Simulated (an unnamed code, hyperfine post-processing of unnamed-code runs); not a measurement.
# LiFeF3: isotropic lines and sites in a paramagnetic 7Li spectrum

Calculated values: DFT, r2SCAN, plane-wave PAW, default files (PAW set soft_2), collinear spin, scalar-relativistic (unnamed code), contact and point-dipole shifts scaled to 330 K with Θ = 0 K (a pure Curie law); spin-only moments, above the ordering temperature.

```xyz
10
Lattice="1.4738 -4.8566 0.0000 1.4738 4.8566 0.0000 0.0000 0.0000 7.1690" Properties=species:S:1:pos:R:3 pbc="T T T"
Fe    1.4738    2.4375    5.3768
Fe    1.4738   -2.4375    1.7923
F     1.4738    1.4149    0.5070
F     1.4738    3.8968    1.7923
F     1.4738    1.4149    3.0775
F     1.4738   -1.4149    6.6620
F     1.4738   -1.4149    4.0915
F     1.4738   -3.8968    5.3768
Li    0.0000    0.0000    3.5845
Li    0.0000    0.0000    0.0000
```

7Li MAS at 7.05 T (116.7 MHz), 62.5 kHz, 330 K; contact and dipolar shift alone, no orbital or quadrupolar part; lines under 1.5 % of the strongest are left out. NMR lines, with heights relative to the strongest:

| position (ppm) | intensity |
| --- | --- |
| -1385.2 | 5.9 |
| -849.5 | 26 |
| -313.7 | 100 |
| 222.0 | 81 |
| 757.7 | 51 |
| 1293.4 | 37 |
| 1829.1 | 11 |
| 2364.9 | 2.7 |

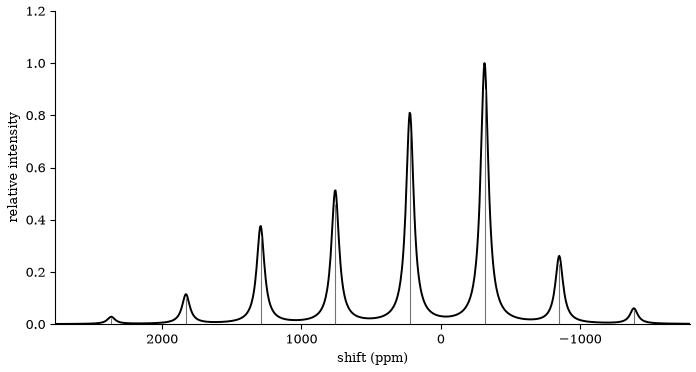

The NMR spectrum, broadened with Lorentzians of width 67 ppm; bars mark the lines.

Q: Find the isotropic shifts among the lines and assign them to the Li sites.

Sidebands are spaced by 536 ppm (the spinning rate over the resonance of 116.7 MHz). An isotropic line need not be the tallest: it is the area-weighted centre of its own family of sidebands, and the one that stays put when the rate is changed. Isotropic shifts: 222 ppm for atom 9 and the 1 atom equivalent to it (10 Fe through links of 89 to 93° (8), 110° (4) and 157° (4)), reduced anisotropy 1624 ppm.

Run time: 37 s on 4 threads of Arm Neoverse V2, shared host (unnamed code, SCF and fields at the nuclei, r2SCAN, spin-polarised, LiFeF3, 10 atoms, k-mesh 8×8×4, cutoff 500 eV).

[Logs are printed without paths, hosts, clocks, repeated set-up lines and the standing remarks that a program may print on its own settings, such as how far it seeks lower states.]

[Hosts, paths, dates, database ids (printed as entryN), source tags and the programs' standing remarks are cut or masked in the printed files.]
